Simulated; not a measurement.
## InSb: phonon calculation (part 1 of 2)

The run: phonon calculation of InSb (2 atoms in the cell). Method and program: DFT, PBEsol, all-electron LAPW, scalar-relativistic; harmonic phonons by finite displacements, no spin polarisation.

The structure derives from an entry of the Crystallography Open Database. It belongs to a series of runs on one base structure; here: volume scaled by 0.985.

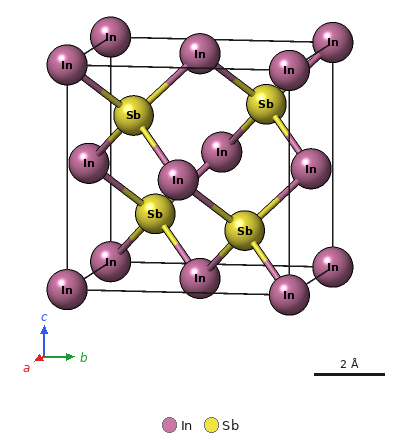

Figure 1. The structure as given in the input (ball-and-stick view of the cell 4 times as large as that of the calculation, set on its symmetry axes, seen slightly off an axis).

### Input file
```yaml
crystal:
  lattice:
    - [0.0, 3.24380611457, 3.24380611457]
    - [3.24380611457, 0.0, 3.24380611457]
    - [3.24380611457, 3.24380611457, 0.0]
  atoms:
    - { symbol: In, position: [0.0, 0.0, 0.0] }
    - { symbol: Sb, position: [0.75, 0.75, 0.75] }
kpoints:
  mp_grid: { grid: [10, 10, 10] }
scf:
  occupations: { method: fermi_dirac, width: 0.1 }
hamiltonian:
  xc: pbesol
  pseudopotentials: { kind: all_electron, lapw: { basis_error: 0.001 } }
phonons:
  qmesh: [2, 2, 2]
  qpath:
    path:
      - [0.0, 0.0, 0.0]
      - [-0.5, -0.5, 0.0]
      - [-0.375, -0.375, 0.25]
      - [-0.375, 0.0, 0.375]
      - [0.0, 0.0, 0.0]
      - [0.0, 0.0, 0.5]
      - [-0.5, -0.25, 0.25]
      - [-0.5, -0.5, 0.0]
    npoints: 6
  temperatures: { t_min: 0, t_max: 1000, t_step: 100 }
```

Launch command:
```bash
dft run input.yaml --threads 1 --pin off --max-ram 3072MiB --backend cpu --events-out ev --progress --plain --runs-dir out
```

### What the program printed
```
LAPW: plane waves up to 8.479 Å⁻¹, error target 1.0e-3 eV per atom; small_component_spin mean_spin; In in spheres of 1.367 Å, 21 of its electrons in bands, Dirac shells []; Sb in spheres of 1.358 Å, 23 of its electrons in bands, Dirac shells [] (how accurate: hamiltonian.pseudopotentials.lapw.basis_error, Limitations)
Engine: dft, x86_64-unknown-linux-gnu
Pseudopotentials: kind: all_electron
Pseudopotential: In, LAPW, valence charge 21, lapw/all_electron/scalar/gaussian/In, Koelling and Harmon's equation, gaussian nucleus
Pseudopotential: Sb, LAPW, valence charge 23, lapw/all_electron/scalar/gaussian/Sb, Koelling and Harmon's equation, gaussian nucleus
Functional definition: PBEsol
  exchange = pbesol_x
  correlation = pbesol_c
Crystal: 4 atoms, lattice volume = 136.529 Å³
Basis set: ecut = 273.92360944314487 eV, 1417 PW (Γ), FFT grids on a1, a2, −a1+a2+a3, exchange–correlation at level 2
Bands: 54, of which v1, the nominal top of the filled ones, is band 44 counted from 1 (43 counted from 0)
Symmetry: 16 space group operations
k-points: 63 of 500 (time reversal used)
Non-local potential: In, projectors of the file, none
Non-local potential: Sb, projectors of the file, none
Initial density: superposition of atomic densities (chi_scale 0.1, normalization cell, long waves kept (reshape's long-wave potential 0.00 eV rms))
Initial wavefunctions: plane waves of lowest kinetic energy (no species holds an atomic orbital)
Functional: x = pbesol(κ = 0.804, μ = 0.12345679012345678), c = pbesol(β = 0.046)
iter 1 solved again at ethr=8.36e-4 eV; its pass at ethr=1.00e-1 eV (dr2=7.36e-1 eV) is discarded
SCF iter   1: F=—  HF=-672531.300431 eV  |F-HF|=—  |Δ(HF+E_count)|=         —  Δρ=1.92e-2  dr2=7.42e-1  ethr=8.36e-4  ⟨swp⟩=2.8  Hψ=21745  notcnv=0
preconditioner: auto → Resta (q_TF=auto, 2.536 Å⁻¹)  ε∞=2.8  [insulator: Δε(μ)=0.673 eV  Ē_g=14.318 eV  σ=0.100 eV  W_gap=0.90  n_scr=36 (ndim 8)  ℏωp=19.1 eV  f_vac=0.150  D(μ)=0.05/eV (n_scr^D=0)  ε∞_Penn≈2.8]
SCF iter   2: F=—  HF=-672531.096935 eV  |F-HF|=—  |Δ(HF+E_count)|=   2.03e-1  Δρ=1.05e-2  dr2=2.14e-1  ethr=8.36e-4  ⟨swp⟩=2.0  Hψ=9968  notcnv=0
SCF iter   3: F=—  HF=-672531.059900 eV  |F-HF|=—  |Δ(HF+E_count)|=   3.70e-2  Δρ=3.85e-3  dr2=3.31e-2  ethr=2.43e-4  ⟨swp⟩=2.0  Hψ=9401  notcnv=0
iter 4 solved again at ethr=3.09e-6 eV; its pass at ethr=3.77e-5 eV (dr2=2.72e-3 eV) is discarded
SCF iter   4: F=—  HF=-672531.052155 eV  |F-HF|=—  |Δ(HF+E_count)|=         —  Δρ=9.36e-4  dr2=2.71e-3  ethr=3.09e-6  ⟨swp⟩=2.0  Hψ=16276  notcnv=0
the basis was enlarged: its passes take 298.3 KiB over the memory plan, 1 of 1 planned eigensolver slots
SCF iter   5: F=—  HF=-672531.052585 eV  |F-HF|=—  |Δ(HF+E_count)|=   4.30e-4  Δρ=2.82e-4  dr2=2.06e-4  ethr=3.08e-6  ⟨swp⟩=3.0  Hψ=9642  notcnv=0
SCF iter   6: F=—  HF=-672531.052757 eV  |F-HF|=—  |Δ(HF+E_count)|=   1.72e-4  Δρ=1.39e-4  dr2=3.56e-5  ethr=2.34e-7  ⟨swp⟩=3.0  Hψ=9855  notcnv=0
SCF iter   7: F=—  HF=-672531.052808 eV  |F-HF|=—  |Δ(HF+E_count)|=   5.10e-5  Δρ=3.53e-5  dr2=2.21e-6  ethr=4.05e-8  ⟨swp⟩=3.0  Hψ=9897  notcnv=0
SCF iter   8: F=—  HF=-672531.052814 eV  |F-HF|=—  |Δ(HF+E_count)|=   6.42e-6  Δρ=5.50e-6  dr2=6.73e-8  ethr=2.51e-9  ⟨swp⟩=3.0  Hψ=9909  notcnv=0
SCF iter   9: F=—  HF=-672531.052814 eV  |F-HF|=—  |Δ(HF+E_count)|=   1.06e-7  Δρ=1.20e-6  dr2=2.52e-9  ethr=7.65e-11  ⟨swp⟩=3.0  Hψ=9909  notcnv=0
SCF iter  10: F=-672531.052814 eV  HF=-672531.052814 eV  |F-HF|=1.16e-10  |Δ(HF+E_count)|=   4.42e-9  Δρ=3.59e-7  dr2=3.51e-10  ethr=4.73e-12 (applied; sched 2.87e-12)  ⟨swp⟩=3.0  Hψ=9859  notcnv=0
SCF 1 converged in 10 iterations: F = -672531.052814 eV  dr2 = 3.51e-10
Symmetry: 4 space group operations
k-points: 108 of 500 (time reversal used)
Initial density: handed on by an earlier stage of this run
Initial wavefunctions: plane waves of lowest kinetic energy (no species holds an atomic orbital; no wavefunctions were taken with the density)
iter 1 solved again at ethr=9.56e-8 eV; its pass at ethr=1.00e-1 eV (dr2=8.41e-5 eV) is discarded
SCF iter   1: F=—  HF=-672531.052415 eV  |F-HF|=—  |Δ(HF+E_count)|=         —  Δρ=1.51e-4  dr2=4.05e-5  ethr=9.56e-8  ⟨swp⟩=5.5  Hψ=49722  notcnv=0
preconditioner: auto → Resta (q_TF=auto, 2.536 Å⁻¹)  ε∞=2.7  [insulator: Δε(μ)=0.451 eV  Ē_g=14.624 eV  σ=0.100 eV  W_gap=0.79  n_scr=36 (ndim 8)  ℏωp=19.1 eV  f_vac=0.204  D(μ)=0.08/eV (n_scr^D=0)  ε∞_Penn≈2.7]
SCF iter   2: F=—  HF=-672531.052408 eV  |F-HF|=—  |Δ(HF+E_count)|=   7.37e-6  Δρ=7.86e-5  dr2=9.31e-6  ethr=4.60e-8  ⟨swp⟩=2.0  Hψ=16108  notcnv=0
iter 3 solved again at ethr=1.01e-9 eV; its pass at ethr=1.06e-8 eV (dr2=8.84e-7 eV) is discarded
SCF iter   3: F=—  HF=-672531.052407 eV  |F-HF|=—  |Δ(HF+E_count)|=   1.55e-7  Δρ=2.30e-5  dr2=8.81e-7  ethr=1.01e-9  ⟨swp⟩=2.0  Hψ=27908  notcnv=0
SCF iter   4: F=—  HF=-672531.052408 eV  |F-HF|=—  |Δ(HF+E_count)|=   1.37e-7  Δρ=4.26e-6  dr2=5.13e-8  ethr=1.00e-9  ⟨swp⟩=2.5  Hψ=16199  notcnv=0
SCF iter   5: F=—  HF=-672531.052408 eV  |F-HF|=—  |Δ(HF+E_count)|=   2.32e-8  Δρ=1.36e-6  dr2=4.49e-9  ethr=5.83e-11  ⟨swp⟩=3.0  Hψ=16788  notcnv=0
SCF iter   6: F=—  HF=-672531.052408 eV  |F-HF|=—  |Δ(HF+E_count)|=   1.98e-9  Δρ=6.99e-7  dr2=1.04e-9  ethr=5.10e-12  ⟨swp⟩=3.0  Hψ=16607  notcnv=0
SCF iter   7: F=-672531.052408 eV  HF=-672531.052408 eV  |F-HF|=1.16e-10  |Δ(HF+E_count)|=  9.31e-10  Δρ=2.37e-7  dr2=1.27e-10  ethr=4.61e-12 (applied; sched 1.18e-12)  ⟨swp⟩=3.0  Hψ=16394  notcnv=0
SCF 2 converged in 7 iterations: F = -672531.052408 eV  dr2 = 1.27e-10
Symmetry: 2 space group operations
k-points: 141 of 500 (time reversal used)
iter 1 solved again at ethr=1.36e-7 eV; its pass at ethr=1.00e-1 eV (dr2=1.19e-4 eV) is discarded
SCF iter   1: F=—  HF=-672531.052520 eV  |F-HF|=—  |Δ(HF+E_count)|=         —  Δρ=1.77e-4  dr2=7.51e-5  ethr=1.36e-7  ⟨swp⟩=5.3  Hψ=64486  notcnv=0
preconditioner: auto → Resta (q_TF=auto, 2.536 Å⁻¹)  ε∞=2.7  [insulator: Δε(μ)=0.452 eV  Ē_g=14.624 eV  σ=0.100 eV  W_gap=0.79  n_scr=36 (ndim 8)  ℏωp=19.1 eV  f_vac=0.203  D(μ)=0.08/eV (n_scr^D=0)  ε∞_Penn≈2.7]
SCF iter   2: F=—  HF=-672531.052501 eV  |F-HF|=—  |Δ(HF+E_count)|=   1.95e-5  Δρ=8.22e-5  dr2=1.16e-5  ethr=8.53e-8  ⟨swp⟩=2.0  Hψ=21023  notcnv=0
SCF iter   3: F=—  HF=-672531.052499 eV  |F-HF|=—  |Δ(HF+E_count)|=   1.52e-6  Δρ=2.71e-5  dr2=1.18e-6  ethr=1.32e-8  ⟨swp⟩=2.0  Hψ=21023  notcnv=0
iter 4 solved again at ethr=4.63e-11 eV; its pass at ethr=1.34e-9 eV (dr2=4.07e-8 eV) is discarded
SCF iter   4: F=—  HF=-672531.052499 eV  |F-HF|=—  |Δ(HF+E_count)|=   4.91e-8  Δρ=4.59e-6  dr2=4.03e-8  ethr=4.63e-11  ⟨swp⟩=2.0  Hψ=36500  notcnv=0
SCF iter   5: F=—  HF=-672531.052499 eV  |F-HF|=—  |Δ(HF+E_count)|=   1.22e-8  Δρ=1.05e-6  dr2=2.55e-9  ethr=4.58e-11  ⟨swp⟩=3.0  Hψ=21659  notcnv=0
SCF iter   6: F=-672531.052499 eV  HF=-672531.052499 eV  |F-HF|=2.33e-10  |Δ(HF+E_count)|=   1.98e-9  Δρ=5.00e-7  dr2=5.32e-10  ethr=4.55e-12 (applied; sched 2.90e-12)  ⟨swp⟩=2.7  Hψ=21141  notcnv=0
SCF 3 converged in 6 iterations: F = -672531.052499 eV  dr2 = 5.32e-10
iter 1 solved again at ethr=2.09e-7 eV; its pass at ethr=1.00e-1 eV (dr2=1.84e-4 eV) is discarded
SCF iter   1: F=—  HF=-672531.052455 eV  |F-HF|=—  |Δ(HF+E_count)|=         —  Δρ=1.96e-4  dr2=1.42e-4  ethr=2.09e-7  ⟨swp⟩=5.2  Hψ=49175  notcnv=0
preconditioner: auto → Resta (q_TF=auto, 2.536 Å⁻¹)  ε∞=2.7  [insulator: Δε(μ)=0.447 eV  Ē_g=14.624 eV  σ=0.100 eV  W_gap=0.79  n_scr=36 (ndim 8)  ℏωp=19.1 eV  f_vac=0.204  D(μ)=0.08/eV (n_scr^D=0)  ε∞_Penn≈2.7]
SCF iter   2: F=—  HF=-672531.052421 eV  |F-HF|=—  |Δ(HF+E_count)|=   3.41e-5  Δρ=9.31e-5  dr2=1.79e-5  ethr=1.62e-7  ⟨swp⟩=2.0  Hψ=16109  notcnv=0
SCF iter   3: F=—  HF=-672531.052418 eV  |F-HF|=—  |Δ(HF+E_count)|=   3.27e-6  Δρ=3.26e-5  dr2=1.85e-6  ethr=2.04e-8  ⟨swp⟩=2.0  Hψ=16109  notcnv=0
iter 4 solved again at ethr=1.20e-10 eV; its pass at ethr=2.11e-9 eV (dr2=1.06e-7 eV) is discarded
SCF iter   4: F=—  HF=-672531.052418 eV  |F-HF|=—  |Δ(HF+E_count)|=   2.58e-8  Δρ=6.82e-6  dr2=1.05e-7  ethr=1.20e-10  ⟨swp⟩=2.0  Hψ=27904  notcnv=0
SCF iter   5: F=—  HF=-672531.052418 eV  |F-HF|=—  |Δ(HF+E_count)|=   1.50e-8  Δρ=1.82e-6  dr2=6.72e-9  ethr=1.19e-10  ⟨swp⟩=2.6  Hψ=16192  notcnv=0
SCF iter   6: F=—  HF=-672531.052418 eV  |F-HF|=—  |Δ(HF+E_count)|=   6.17e-9  Δρ=6.29e-7  dr2=8.69e-10  ethr=7.64e-12  ⟨swp⟩=3.0  Hψ=16789  notcnv=0
SCF iter   7: F=-672531.052418 eV  HF=-672531.052418 eV  |F-HF|=3.49e-10  |Δ(HF+E_count)|=  8.15e-10  Δρ=2.75e-7  dr2=1.41e-10  ethr=4.55e-12 (applied; sched 1.00e-12)  ⟨swp⟩=2.1  Hψ=16119  notcnv=0
SCF 4 converged in 7 iterations: F = -672531.052418 eV  dr2 = 1.41e-10
iter 1 solved again at ethr=1.73e-7 eV; its pass at ethr=1.00e-1 eV (dr2=1.52e-4 eV) is discarded
SCF iter   1: F=—  HF=-672531.052487 eV  |F-HF|=—  |Δ(HF+E_count)|=         —  Δρ=2.04e-4  dr2=1.10e-4  ethr=1.73e-7  ⟨swp⟩=5.2  Hψ=64291  notcnv=0
SCF iter   2: F=—  HF=-672531.052457 eV  |F-HF|=—  |Δ(HF+E_count)|=   3.06e-5  Δρ=9.65e-5  dr2=1.83e-5  ethr=1.25e-7  ⟨swp⟩=2.0  Hψ=21024  notcnv=0
SCF iter   3: F=—  HF=-672531.052453 eV  |F-HF|=—  |Δ(HF+E_count)|=   3.72e-6  Δρ=3.20e-5  dr2=1.91e-6  ethr=2.08e-8  ⟨swp⟩=2.0  Hψ=21024  notcnv=0
iter 4 solved again at ethr=7.38e-11 eV; its pass at ethr=2.17e-9 eV (dr2=6.49e-8 eV) is discarded
SCF iter   4: F=—  HF=-672531.052453 eV  |F-HF|=—  |Δ(HF+E_count)|=   1.15e-7  Δρ=5.76e-6  dr2=6.43e-8  ethr=7.38e-11  ⟨swp⟩=2.0  Hψ=36421  notcnv=0
SCF iter   5: F=—  HF=-672531.052453 eV  |F-HF|=—  |Δ(HF+E_count)|=   1.68e-8  Δρ=1.29e-6  dr2=3.42e-9  ethr=7.31e-11  ⟨swp⟩=3.0  Hψ=21362  notcnv=0
SCF iter   6: F=—  HF=-672531.052453 eV  |F-HF|=—  |Δ(HF+E_count)|=   2.10e-9  Δρ=6.13e-7  dr2=6.87e-10  ethr=4.61e-12 (applied; sched 3.89e-12)  ⟨swp⟩=3.0  Hψ=21590  notcnv=0
SCF iter   7: F=-672531.052453 eV  HF=-672531.052453 eV  |F-HF|=4.66e-10  |Δ(HF+E_count)|=  5.82e-10  Δρ=2.21e-7  dr2=9.09e-11  ethr=4.55e-12 (applied; sched 1.00e-12)  ⟨swp⟩=2.5  Hψ=21093  notcnv=0
SCF 5 converged in 7 iterations: F = -672531.052453 eV  dr2 = 9.09e-11
Basis set: ecut = 273.92360944314487 eV, 1425 PW (Γ), FFT grids on a1, a2, −a2+a3, exchange–correlation at level 2
Symmetry: 12 space group operations
k-points: 58 of 500 (time reversal used)
iter 1 solved again at ethr=8.36e-4 eV; its pass at ethr=1.00e-1 eV (dr2=7.36e-1 eV) is discarded
SCF iter   1: F=—  HF=-672531.300433 eV  |F-HF|=—  |Δ(HF+E_count)|=         —  Δρ=1.92e-2  dr2=7.42e-1  ethr=8.36e-4  ⟨swp⟩=2.7  Hψ=19988  notcnv=0
preconditioner: auto → Resta (q_TF=auto, 2.536 Å⁻¹)  ε∞=2.8  [insulator: Δε(μ)=0.673 eV  Ē_g=14.322 eV  σ=0.100 eV  W_gap=0.90  n_scr=36 (ndim 8)  ℏωp=19.1 eV  f_vac=0.149  D(μ)=0.05/eV (n_scr^D=0)  ε∞_Penn≈2.8]
SCF iter   2: F=—  HF=-672531.096924 eV  |F-HF|=—  |Δ(HF+E_count)|=   2.04e-1  Δρ=1.05e-2  dr2=2.14e-1  ethr=8.36e-4  ⟨swp⟩=2.0  Hψ=9175  notcnv=0
SCF iter   3: F=—  HF=-672531.059895 eV  |F-HF|=—  |Δ(HF+E_count)|=   3.70e-2  Δρ=3.85e-3  dr2=3.31e-2  ethr=2.43e-4  ⟨swp⟩=2.0  Hψ=8662  notcnv=0
iter 4 solved again at ethr=3.09e-6 eV; its pass at ethr=3.76e-5 eV (dr2=2.72e-3 eV) is discarded
SCF iter   4: F=—  HF=-672531.052155 eV  |F-HF|=—  |Δ(HF+E_count)|=         —  Δρ=9.36e-4  dr2=2.71e-3  ethr=3.09e-6  ⟨swp⟩=2.0  Hψ=14991  notcnv=0
the basis was enlarged: its passes take 298.3 KiB over the memory plan, 1 of 1 planned eigensolver slots
SCF iter   5: F=—  HF=-672531.052585 eV  |F-HF|=—  |Δ(HF+E_count)|=   4.30e-4  Δρ=2.81e-4  dr2=2.05e-4  ethr=3.08e-6  ⟨swp⟩=3.0  Hψ=8876  notcnv=0
SCF iter   6: F=—  HF=-672531.052757 eV  |F-HF|=—  |Δ(HF+E_count)|=   1.72e-4  Δρ=1.39e-4  dr2=3.56e-5  ethr=2.33e-7  ⟨swp⟩=3.0  Hψ=9084  notcnv=0
SCF iter   7: F=—  HF=-672531.052808 eV  |F-HF|=—  |Δ(HF+E_count)|=   5.10e-5  Δρ=3.53e-5  dr2=2.21e-6  ethr=4.04e-8  ⟨swp⟩=3.0  Hψ=9121  notcnv=0
SCF iter   8: F=—  HF=-672531.052814 eV  |F-HF|=—  |Δ(HF+E_count)|=   6.41e-6  Δρ=5.49e-6  dr2=6.71e-8  ethr=2.51e-9  ⟨swp⟩=3.0  Hψ=9130  notcnv=0
SCF iter   9: F=—  HF=-672531.052814 eV  |F-HF|=—  |Δ(HF+E_count)|=   1.06e-7  Δρ=1.19e-6  dr2=2.52e-9  ethr=7.63e-11  ⟨swp⟩=3.0  Hψ=9130  notcnv=0
SCF iter  10: F=-672531.052814 eV  HF=-672531.052814 eV  |F-HF|=1.16e-10  |Δ(HF+E_count)|=   5.70e-9  Δρ=3.60e-7  dr2=3.51e-10  ethr=4.79e-12 (applied; sched 2.86e-12)  ⟨swp⟩=3.0  Hψ=9080  notcnv=0
SCF 6 converged in 10 iterations: F = -672531.052814 eV  dr2 = 3.51e-10
iter 1 solved again at ethr=1.45e-7 eV; its pass at ethr=1.00e-1 eV (dr2=1.28e-4 eV) is discarded
```

Cost: the PBEsol phonon run behind this took 32 min of wall time on one thread of Intel Xeon Platinum 8488C (Sapphire Rapids), with a peak memory of 1.5 GiB. The host was shared, so the time is rough. The program was a development build.
